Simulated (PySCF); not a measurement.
# C₃H₇F: core binding energies at several levels of theory

How much do the core binding energies of C₃H₇F (`CC(C)F`) depend on the level of theory, and what does each level cost?

Computed with PySCF 2.14.0, with density-fitted response routines of our own, on a single molecule in the gas phase. Atoms count from 0, in the outputs and in this text.

**What was measured.**

From Wang, Chong, Molecules 2025, 30, 2887 (The role of exchange energy in modeling core-electron binding energies of strongly polar bonds), for the gas: C1s binding energy of C0 290.97 eV; C1s binding energy of C1 293.15 eV.

How close the calculation comes is told below.

## Step 1: The molecule as given

11 atoms, charge 0, multiplicity 1; geometry from: GFN2-xTB. The atoms were then displaced at random by about 0.01 Å, so the start is not that level's minimum.

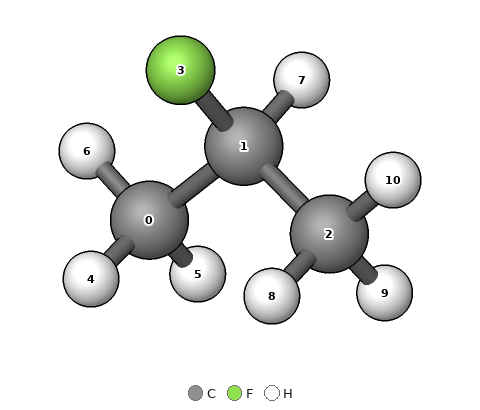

The starting geometry (carbon grey, fluorine green, hydrogen white), atoms numbered.

## Step 2: Optimising the geometry at PBE0-D3(BJ)/def2-SVP

What the job is given:

```
{"job": {"xc": "PBE0", "basis": "def2-SVP", "d3": "d3bj", "grid": 1, "shake": 0.01, "kind": "geom"}, "charge": 0, "multiplicity": 1}
C     -1.169770    -0.476620     0.217290
C     -0.122710     0.530760    -0.221800
C      1.266980    -0.038270    -0.112050
F     -0.169500     1.664600     0.581290
H     -1.016240    -0.769970     1.228940
H     -1.173330    -1.319220    -0.434780
H     -2.162840     0.008880     0.154280
H     -0.291150     0.900050    -1.245200
H      1.477510    -0.338700     0.940930
H      1.385300    -0.898020    -0.749160
H      2.013860     0.710680    -0.375400
```

Run with:

```console
OMP_NUM_THREADS=1 python probes_run.py task.json out
```

The driver reads the jobs from task.json and runs them one after another.

What it wrote:

```text
step   0  E = -217.97516593  max force = 0.042438
step   1  E = -217.97846794  max force = 0.006844
step   2  E = -217.97857515  max force = 0.000728
step   3  E = -217.97858011  max force = 0.000176
optimisation converged
```

Wall time 15 s (1 thread of Arm Neoverse N1, shared host); peak memory 0.38 GiB.

Step by step:

```csv
step,energy from step 0 (eV),largest force component (eV/Å)
0,0.0000,2.1823
1,-0.0899,0.3519
2,-0.0928,0.0374
3,-0.0929,0.0091
```

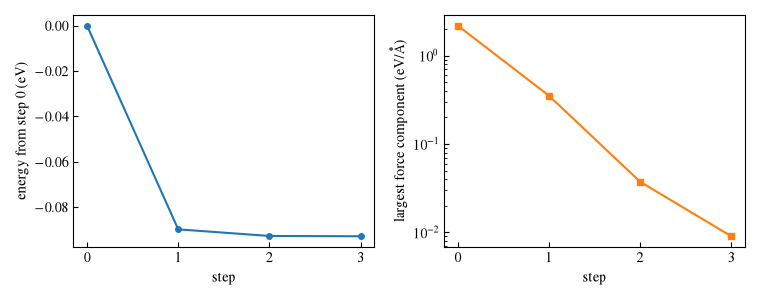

Energy and largest force along the relaxation.

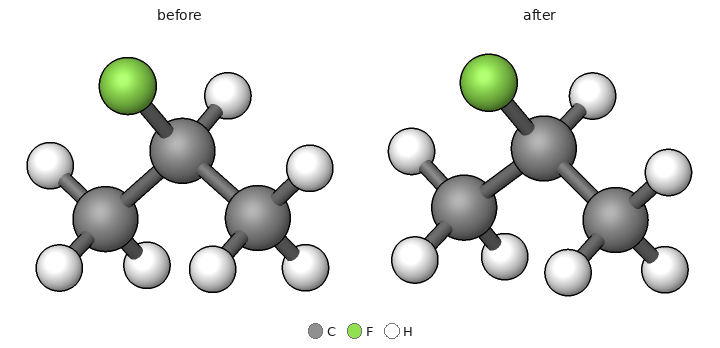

Before and after, at one scale.

Distances of close pairs at the start and the end, largest changes first:

```
  bond  before (Å)  after (Å)  change (Å)
 C0–H4       1.064      1.101      +0.036
 C0–H5       1.065      1.100      +0.035
 C2–H9       1.077      1.100      +0.024
 C2–H8       1.115      1.101      -0.014
C2–H10       1.090      1.099      +0.009
 C0–H6       1.107      1.100      -0.008
 C0–C1       1.518      1.511      -0.006
 C1–C2       1.506      1.512      +0.006
```

The end geometry stands in the next job.

| at the end point | value |
| --- | --- |
| point group (found at 0.08 Å tolerance) | Cs |
| rotational constants (GHz, main isotopes) | 8.785, 8.123, 4.820 |
| dipole moment (D) | 1.79 |

## Step 3: X-ray photoelectron lines: SCAN, X2C

What the job is given:

```
{"job": {"kind": "xps"}, "charge": 0, "multiplicity": 1}
C     -1.282928    -0.350857     0.076040
C     -0.148688     0.569188    -0.313208
C      1.222153    -0.046807    -0.151624
F     -0.214970     1.706083     0.476776
H     -1.162781    -0.688862     1.116738
H     -1.308669    -1.236618    -0.575800
H     -2.246911     0.171369    -0.008727
H     -0.284495     0.902745    -1.358724
H      1.372122    -0.382007     0.886290
H      1.341670    -0.914567    -0.817318
H      2.003670     0.687252    -0.394858
```

With the program's defaults for keys left out, this is: delta-SCF UKS SCAN, pcX-2 on the ionised atom, pcseg-1 elsewhere, spin-free X2C.

What it wrote:

```text
ground state, core basis on atom 0 (C), 122 functions
  cycle   1  E = -218.33306139  |g| = 5.47e-01
  cycle   2  E = -218.27971936  |g| = 7.74e-01
  cycle   3  E = -218.39541064  |g| = 9.94e-02
  cycle   4  E = -218.39705245  |g| = 3.45e-02
  cycle   5  E = -218.39729650  |g| = 5.10e-03
  cycle   6  E = -218.39730280  |g| = 1.92e-03
  cycle   7  E = -218.39730172  |g| = 5.82e-04
  cycle   8  E = -218.39730240  |g| = 1.10e-04
  E(ground) = -218.39923418 Eh
hole in C 1s of atom 0
  cycle   1  E = -207.15524341  |g| = 1.50e+00
  cycle   2  E = -206.62874670  |g| = 1.73e+00
  cycle   3  E = -207.66296570  |g| = 3.46e-01
  cycle   4  E = -207.68947469  |g| = 2.30e-01
  cycle   5  E = -207.70591233  |g| = 4.23e-02
  cycle   6  E = -207.70641669  |g| = 1.24e-02
  cycle   7  E = -207.70648625  |g| = 5.64e-03
  cycle   8  E = -207.70650534  |g| = 1.20e-03
  cycle   9  E = -207.70650703  |g| = 6.18e-04
  cycle  10  E = -207.70650683  |g| = 1.91e-04
  E(ion) = -207.70779154 Eh   <S^2> = 0.7676   hole on atom = 1.000   binding energy = 290.929 eV
ground state, core basis on atom 1 (C), 122 functions
  cycle   1  E = -218.40288036  |g| = 5.98e-02
  cycle   2  E = -218.40280930  |g| = 2.93e-02
  cycle   3  E = -218.40285009  |g| = 2.73e-02
  cycle   4  E = -218.40299057  |g| = 5.15e-03
  cycle   5  E = -218.40299506  |g| = 5.01e-04
  cycle   6  E = -218.40299432  |g| = 6.08e-05
  E(ground) = -218.40427125 Eh
hole in C 1s of atom 1
  cycle   1  E = -207.08254064  |g| = 1.50e+00
  cycle   2  E = -206.12057149  |g| = 2.08e+00
  cycle   3  E = -207.56123675  |g| = 4.61e-01
  cycle   4  E = -207.60664108  |g| = 2.89e-01
  cycle   5  E = -207.63292733  |g| = 5.47e-02
  cycle   6  E = -207.63401057  |g| = 1.45e-02
  cycle   7  E = -207.63411725  |g| = 6.07e-03
  cycle   8  E = -207.63414286  |g| = 1.85e-03
  cycle   9  E = -207.63414688  |g| = 9.02e-04
  cycle  10  E = -207.63414770  |g| = 1.90e-04
  E(ion) = -207.63580818 Eh   <S^2> = 0.7724   hole on atom = 1.000   binding energy = 293.025 eV
ground state, core basis on atom 3 (F), 122 functions
  cycle   1  E = -218.44317183  |g| = 1.18e-01
  cycle   2  E = -218.44280698  |g| = 6.30e-02
  cycle   3  E = -218.44279688  |g| = 6.48e-02
  cycle   4  E = -218.44336590  |g| = 4.50e-03
  cycle   5  E = -218.44337110  |g| = 3.05e-04
  E(ground) = -218.44695223 Eh
hole in F 1s of atom 3
  cycle   1  E = -192.11648613  |g| = 2.58e+00
  cycle   2  E = -191.99494361  |g| = 2.17e+00
  cycle   3  E = -192.96158666  |g| = 3.55e-01
  cycle   4  E = -192.98928233  |g| = 1.77e-01
  cycle   5  E = -193.00438879  |g| = 3.11e-02
  cycle   6  E = -193.00479130  |g| = 7.63e-03
  cycle   7  E = -193.00481540  |g| = 2.36e-03
  cycle   8  E = -193.00481812  |g| = 8.47e-04
  cycle   9  E = -193.00481881  |g| = 2.01e-04
  E(ion) = -193.01481944 Eh   <S^2> = 0.7571   hole on atom = 1.000   binding energy = 692.044 eV
```

Wall time 22 s (1 thread of Arm Neoverse N1, shared host); peak memory 0.4 GiB.

The holes in one table. −ε is the ground-state orbital energy:

```csv
hole,stands for,environment,ΔSCF (eV),−ε (eV),⟨S²⟩,measured (eV)
C1s on C0,"C0, C2",methyl carbon,290.93,273.6,0.768,290.97
C1s on C1,C1,sp3 CH bonded to F,293.02,275.7,0.772,293.15
F1s on F3,F3,fluorine on an sp3 carbon,692.04,666.0,0.757,–
```

Measured: gas; Wang, Chong, Molecules 2025, 30, 2887 (The role of exchange energy in modeling core-electron binding energies of strongly polar bonds).

Each hole run stands for the others of its class of like atoms.

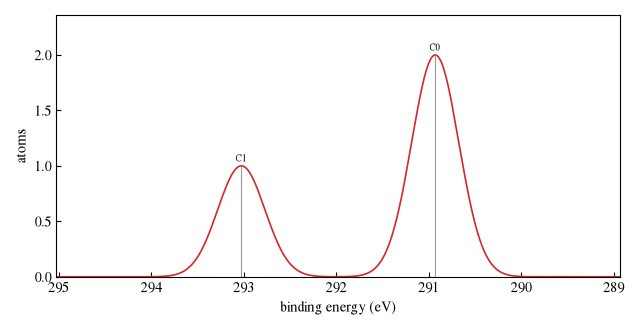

The C1s photoelectron lines, weighted by the number of atoms. Lines are broadened to a width of 0.60 eV (Gaussian).

## Step 4: X-ray photoelectron lines: r2SCAN, X2C

Settings changed since step 3:

```diff
@@ -1,2 +1,2 @@
-{"job": {"kind": "xps"}, "charge": 0, "multiplicity": 1}
+{"job": {"kind": "xps", "xc": "r2SCAN"}, "charge": 0, "multiplicity": 1}
 C     -1.282928    -0.350857     0.076040
```

Method: delta-SCF UKS r2SCAN, pcX-2 on the ionised atom, pcseg-1 elsewhere, spin-free X2C.

What it wrote:

```text
ground state, core basis on atom 0 (C), 122 functions
  cycle   1  E = -218.30141414  |g| = 5.15e-01
  cycle   2  E = -218.25347556  |g| = 7.30e-01
  cycle   3  E = -218.35680070  |g| = 8.26e-02
  cycle   4  E = -218.35796474  |g| = 2.87e-02
  cycle   5  E = -218.35813669  |g| = 3.23e-03
  cycle   6  E = -218.35813790  |g| = 8.47e-04
  cycle   7  E = -218.35813942  |g| = 2.47e-04
  E(ground) = -218.35920028 Eh
hole in C 1s of atom 0
  cycle   1  E = -207.12534219  |g| = 1.50e+00
  cycle   2  E = -206.59275475  |g| = 1.72e+00
  cycle   3  E = -207.62680567  |g| = 3.30e-01
  cycle   4  E = -207.65437719  |g| = 2.08e-01
  cycle   5  E = -207.66828352  |g| = 3.23e-02
  cycle   6  E = -207.66864600  |g| = 1.07e-02
  cycle   7  E = -207.66870333  |g| = 3.05e-03
  cycle   8  E = -207.66870908  |g| = 8.66e-04
  cycle   9  E = -207.66871075  |g| = 4.09e-04
  E(ion) = -207.66979102 Eh   <S^2> = 0.7647   hole on atom = 1.000   binding energy = 290.874 eV
ground state, core basis on atom 1 (C), 122 functions
  cycle   1  E = -218.36347820  |g| = 6.60e-02
  cycle   2  E = -218.36329676  |g| = 4.17e-02
  cycle   3  E = -218.36345844  |g| = 3.11e-02
  cycle   4  E = -218.36363053  |g| = 5.29e-03
  cycle   5  E = -218.36363744  |g| = 3.66e-04
  E(ground) = -218.36439639 Eh
hole in C 1s of atom 1
  cycle   1  E = -207.05186731  |g| = 1.51e+00
  cycle   2  E = -206.08848915  |g| = 2.08e+00
  cycle   3  E = -207.52405518  |g| = 4.48e-01
  cycle   4  E = -207.57068709  |g| = 2.79e-01
  cycle   5  E = -207.59568584  |g| = 4.58e-02
  cycle   6  E = -207.59654231  |g| = 1.21e-02
  cycle   7  E = -207.59661642  |g| = 3.71e-03
  cycle   8  E = -207.59662659  |g| = 1.16e-03
  cycle   9  E = -207.59662851  |g| = 4.48e-04
  E(ion) = -207.59731942 Eh   <S^2> = 0.7678   hole on atom = 1.000   binding energy = 292.987 eV
ground state, core basis on atom 3 (F), 122 functions
  cycle   1  E = -218.40986979  |g| = 1.28e-01
  cycle   2  E = -218.40921241  |g| = 7.93e-02
  cycle   3  E = -218.40943049  |g| = 7.12e-02
  cycle   4  E = -218.41018786  |g| = 2.48e-03
  cycle   5  E = -218.41018920  |g| = 6.34e-04
  cycle   6  E = -218.41018930  |g| = 4.23e-05
  E(ground) = -218.41091072 Eh
hole in F 1s of atom 3
  cycle   1  E = -192.08561388  |g| = 2.58e+00
  cycle   2  E = -191.94342127  |g| = 2.20e+00
  cycle   3  E = -192.93630523  |g| = 3.60e-01
  cycle   4  E = -192.96176159  |g| = 2.05e-01
  cycle   5  E = -192.98188960  |g| = 2.58e-02
  cycle   6  E = -192.98214187  |g| = 6.72e-03
  cycle   7  E = -192.98216321  |g| = 1.79e-03
  cycle   8  E = -192.98216403  |g| = 5.64e-04
  cycle   9  E = -192.98216523  |g| = 1.10e-04
  E(ion) = -192.98268011 Eh   <S^2> = 0.7564   hole on atom = 1.000   binding energy = 691.937 eV
```

Wall time 22 s (1 thread of Arm Neoverse N1, shared host); peak memory 0.44 GiB.

The holes in one table. −ε is the ground-state orbital energy:

| hole | stands for | environment | ΔSCF (eV) | −ε (eV) | ⟨S²⟩ | measured (eV) |
| --- | --- | --- | --- | --- | --- | --- |
| C1s on C0 | C0, C2 | methyl carbon | 290.87 | 273.1 | 0.765 | 290.97 |
| C1s on C1 | C1 | sp3 CH bonded to F | 292.99 | 275.3 | 0.768 | 293.15 |
| F1s on F3 | F3 | fluorine on an sp3 carbon | 691.94 | 666.1 | 0.756 | – |

Measured: gas; Wang, Chong, Molecules 2025, 30, 2887 (The role of exchange energy in modeling core-electron binding energies of strongly polar bonds).

Each hole run stands for the others of its class of like atoms.

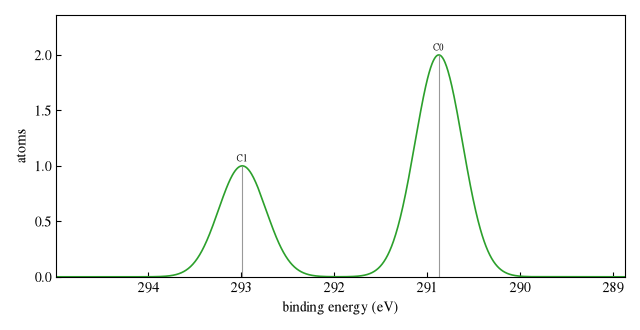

The C1s photoelectron lines, weighted by the number of atoms. Lines are broadened to a width of 0.60 eV (Gaussian).

## Step 5: X-ray photoelectron lines: B3LYP, X2C

Settings changed since step 4:

```diff
@@ -1,2 +1,2 @@
-{"job": {"kind": "xps", "xc": "r2SCAN"}, "charge": 0, "multiplicity": 1}
+{"job": {"kind": "xps", "xc": "B3LYP"}, "charge": 0, "multiplicity": 1}
 C     -1.282928    -0.350857     0.076040
```

Level: delta-SCF UKS B3LYP, pcX-2 on the ionised atom, pcseg-1 elsewhere, spin-free X2C.

What it wrote:

```text
ground state, core basis on atom 0 (C), 122 functions
  cycle   1  E = -218.43675903  |g| = 5.13e-01
  cycle   2  E = -218.40278401  |g| = 6.96e-01
  cycle   3  E = -218.48962311  |g| = 7.18e-02
  cycle   4  E = -218.49048276  |g| = 2.81e-02
  cycle   5  E = -218.49065004  |g| = 2.57e-03
  cycle   6  E = -218.49065229  |g| = 4.84e-04
  E(ground) = -218.49083195 Eh
hole in C 1s of atom 0
  cycle   1  E = -207.25156499  |g| = 1.51e+00
  cycle   2  E = -206.84768956  |g| = 1.65e+00
  cycle   3  E = -207.76693441  |g| = 2.72e-01
  cycle   4  E = -207.78845110  |g| = 1.42e-01
  cycle   5  E = -207.79473097  |g| = 2.34e-02
  cycle   6  E = -207.79492181  |g| = 6.66e-03
  cycle   7  E = -207.79494517  |g| = 1.84e-03
  cycle   8  E = -207.79494824  |g| = 5.83e-04
  cycle   9  E = -207.79494876  |g| = 2.27e-04
  E(ion) = -207.79518324 Eh   <S^2> = 0.7596   hole on atom = 1.000   binding energy = 291.043 eV
ground state, core basis on atom 1 (C), 122 functions
  cycle   1  E = -218.49501801  |g| = 4.60e-02
  cycle   2  E = -218.49493508  |g| = 3.18e-02
  cycle   3  E = -218.49506622  |g| = 1.83e-02
  cycle   4  E = -218.49512310  |g| = 3.09e-03
  cycle   5  E = -218.49512632  |g| = 2.10e-04
  E(ground) = -218.49519745 Eh
hole in C 1s of atom 1
  cycle   1  E = -207.17791826  |g| = 1.51e+00
  cycle   2  E = -206.43464363  |g| = 1.96e+00
  cycle   3  E = -207.66938213  |g| = 3.94e-01
  cycle   4  E = -207.70557055  |g| = 2.35e-01
  cycle   5  E = -207.72280593  |g| = 3.04e-02
  cycle   6  E = -207.72316865  |g| = 8.53e-03
  cycle   7  E = -207.72320695  |g| = 2.17e-03
  cycle   8  E = -207.72321212  |g| = 7.72e-04
  cycle   9  E = -207.72321204  |g| = 2.11e-04
  E(ion) = -207.72329281 Eh   <S^2> = 0.7612   hole on atom = 1.000   binding energy = 293.118 eV
ground state, core basis on atom 3 (F), 122 functions
  cycle   1  E = -218.54173919  |g| = 8.38e-02
  cycle   2  E = -218.54148050  |g| = 5.48e-02
  cycle   3  E = -218.54170170  |g| = 3.91e-02
  cycle   4  E = -218.54191788  |g| = 1.15e-03
  cycle   5  E = -218.54191810  |g| = 4.01e-04
  E(ground) = -218.54212592 Eh
hole in F 1s of atom 3
  cycle   1  E = -192.22462916  |g| = 2.60e+00
  cycle   2  E = -192.21405254  |g| = 2.13e+00
  cycle   3  E = -193.09784461  |g| = 2.86e-01
  cycle   4  E = -193.11457841  |g| = 1.19e-01
  cycle   5  E = -193.12119659  |g| = 1.69e-02
  cycle   6  E = -193.12131420  |g| = 2.94e-03
  cycle   7  E = -193.12131784  |g| = 7.76e-04
  cycle   8  E = -193.12131834  |g| = 3.43e-04
  E(ion) = -193.12123723 Eh   <S^2> = 0.7548   hole on atom = 1.000   binding energy = 691.738 eV
```

Run time: 20 s. Hardware: 1 thread of Arm Neoverse N1, shared host; peak memory 0.47 GiB.

Binding energies by hole, beside the orbital energy of the ground state; the difference holds orbital relaxation and, for a density functional, its self-interaction error:

```csv
hole,stands for,environment,ΔSCF (eV),−ε (eV),⟨S²⟩,measured (eV)
C1s on C0,"C0, C2",methyl carbon,291.04,276.9,0.760,290.97
C1s on C1,C1,sp3 CH bonded to F,293.12,279.1,0.761,293.15
F1s on F3,F3,fluorine on an sp3 carbon,691.74,671.4,0.755,–
```

Measured: gas; Wang, Chong, Molecules 2025, 30, 2887 (The role of exchange energy in modeling core-electron binding energies of strongly polar bonds).

Each hole run stands for the others of its class of like atoms.

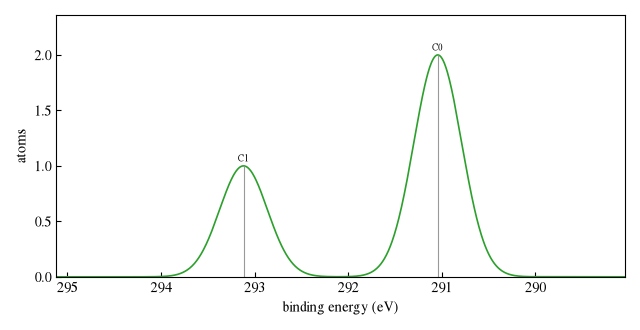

The C1s photoelectron lines, weighted by the number of atoms. Lines are broadened to a width of 0.60 eV (Gaussian).

## Step 6: X-ray photoelectron lines: PBE0, X2C

Settings changed since step 5:

```diff
@@ -1,2 +1,2 @@
-{"job": {"kind": "xps", "xc": "B3LYP"}, "charge": 0, "multiplicity": 1}
+{"job": {"kind": "xps", "xc": "PBE0"}, "charge": 0, "multiplicity": 1}
 C     -1.282928    -0.350857     0.076040
```

Level: delta-SCF UKS PBE0, pcX-2 on the ionised atom, pcseg-1 elsewhere, spin-free X2C.

What it wrote:

```text
ground state, core basis on atom 0 (C), 122 functions
  cycle   1  E = -218.19303283  |g| = 4.69e-01
  cycle   2  E = -218.17427959  |g| = 5.98e-01
  cycle   3  E = -218.23702772  |g| = 6.14e-02
  cycle   4  E = -218.23766248  |g| = 2.37e-02
  cycle   5  E = -218.23778315  |g| = 2.12e-03
  cycle   6  E = -218.23778508  |g| = 3.22e-04
  E(ground) = -218.23794227 Eh
hole in C 1s of atom 0
  cycle   1  E = -207.02107670  |g| = 1.51e+00
  cycle   2  E = -206.74278923  |g| = 1.53e+00
  cycle   3  E = -207.53839441  |g| = 2.57e-01
  cycle   4  E = -207.55889057  |g| = 1.20e-01
  cycle   5  E = -207.56342593  |g| = 2.05e-02
  cycle   6  E = -207.56357858  |g| = 5.69e-03
  cycle   7  E = -207.56359687  |g| = 1.91e-03
  cycle   8  E = -207.56360065  |g| = 6.23e-04
  cycle   9  E = -207.56360139  |g| = 1.86e-04
  E(ion) = -207.56380811 Eh   <S^2> = 0.7625   hole on atom = 1.000   binding energy = 290.458 eV
ground state, core basis on atom 1 (C), 122 functions
  cycle   1  E = -218.24332160  |g| = 6.10e-02
  cycle   2  E = -218.24328659  |g| = 2.68e-02
  cycle   3  E = -218.24333271  |g| = 2.25e-02
  cycle   4  E = -218.24342542  |g| = 2.81e-03
  cycle   5  E = -218.24342677  |g| = 1.84e-04
  E(ground) = -218.24345190 Eh
hole in C 1s of atom 1
  cycle   1  E = -206.94764317  |g| = 1.51e+00
  cycle   2  E = -206.36625906  |g| = 1.83e+00
  cycle   3  E = -207.44148451  |g| = 3.77e-01
  cycle   4  E = -207.47789752  |g| = 2.03e-01
  cycle   5  E = -207.49084001  |g| = 2.67e-02
  cycle   6  E = -207.49113377  |g| = 7.11e-03
  cycle   7  E = -207.49116327  |g| = 2.35e-03
  cycle   8  E = -207.49117012  |g| = 8.97e-04
  cycle   9  E = -207.49117108  |g| = 2.13e-04
  E(ion) = -207.49120176 Eh   <S^2> = 0.7651   hole on atom = 1.000   binding energy = 292.584 eV
ground state, core basis on atom 3 (F), 122 functions
  cycle   1  E = -218.28913739  |g| = 1.11e-01
  cycle   2  E = -218.28892805  |g| = 5.21e-02
  cycle   3  E = -218.28900117  |g| = 4.84e-02
  cycle   4  E = -218.28934215  |g| = 1.60e-03
  cycle   5  E = -218.28934218  |g| = 3.97e-04
  E(ground) = -218.28954262 Eh
hole in F 1s of atom 3
  cycle   1  E = -191.99071339  |g| = 2.60e+00
  cycle   2  E = -192.07663760  |g| = 2.02e+00
  cycle   3  E = -192.87167598  |g| = 2.60e-01
  cycle   4  E = -192.88612588  |g| = 9.83e-02
  cycle   5  E = -192.89063314  |g| = 1.44e-02
  cycle   6  E = -192.89071852  |g| = 2.69e-03
  cycle   7  E = -192.89072188  |g| = 8.07e-04
  cycle   8  E = -192.89072223  |g| = 3.46e-04
  E(ion) = -192.89064447 Eh   <S^2> = 0.7554   hole on atom = 1.000   binding energy = 691.139 eV
```

It took 21 s on 1 thread of Arm Neoverse N1, shared host; peak memory 0.46 GiB.

Binding energies by hole, beside the orbital energy of the ground state; the difference holds orbital relaxation and, for a density functional, its self-interaction error:

```csv
hole,stands for,environment,ΔSCF (eV),−ε (eV),⟨S²⟩,measured (eV)
C1s on C0,"C0, C2",methyl carbon,290.46,278.2,0.763,290.97
C1s on C1,C1,sp3 CH bonded to F,292.58,280.4,0.765,293.15
F1s on F3,F3,fluorine on an sp3 carbon,691.14,673.8,0.755,–
```

Measured: gas; Wang, Chong, Molecules 2025, 30, 2887 (The role of exchange energy in modeling core-electron binding energies of strongly polar bonds).

Each hole run stands for the others of its class of like atoms.

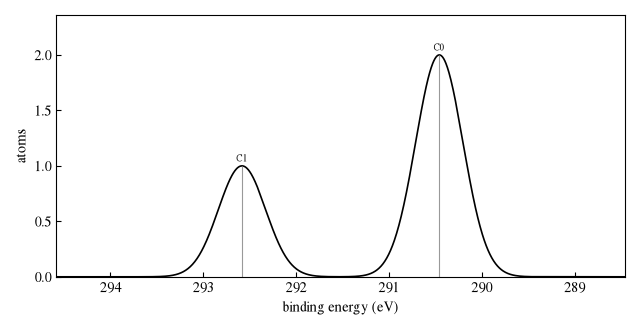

The C1s photoelectron lines, weighted by the number of atoms. Lines are broadened to a width of 0.60 eV (Gaussian).

[end of part 1 of 3]
